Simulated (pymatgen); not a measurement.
# What a change of the lattice constants does to the lines of FeSb₂O₄

FeSb₂O₄ (space group P4₂/m, No. 84), with a = 8.572 Å and c = 6.614 Å (computed by DFT). Kinematic patterns for Mo Kα₁ radiation (0.7093 Å), computed for this cell and for copies with all axes scaled by +0.5 % and +1.0 %.

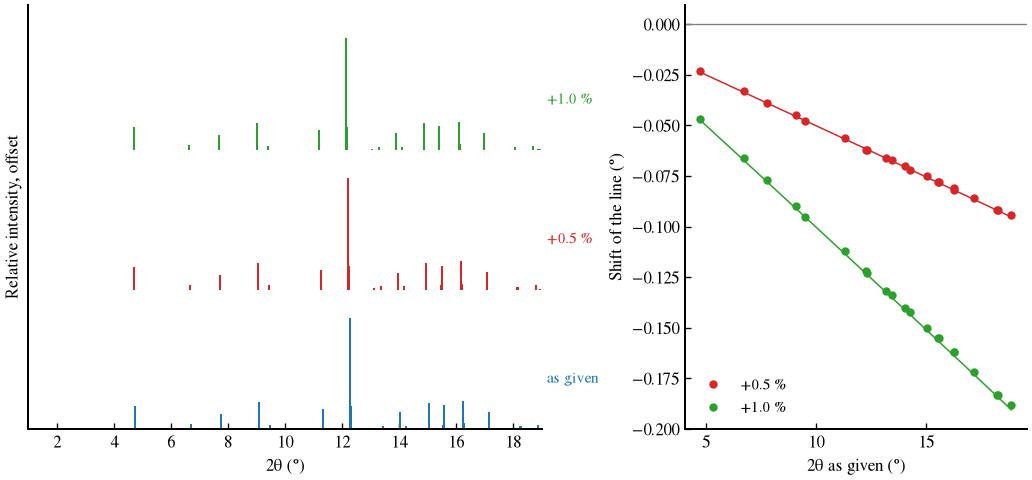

When every axis grows by 1.0 %, (100) at 4.74° moves by −0.05° and (302) at 18.88° by −0.19°. Differentiating Bragg's law gives Δ(2θ) = −2 tan θ · Δd/d (the curves on the right), so the same strain shifts lines at high angles most. That's why lattice constants are best taken from them. The structure is taken as given: this run doesn't tell whether it is the form that the compound takes at room conditions.

Run times and hardware (pymatgen, X-ray powder pattern, FeSb2O4): 3 runs, 1.2 to 1.3 s each, on 1 thread of Arm Neoverse V2, shared host.
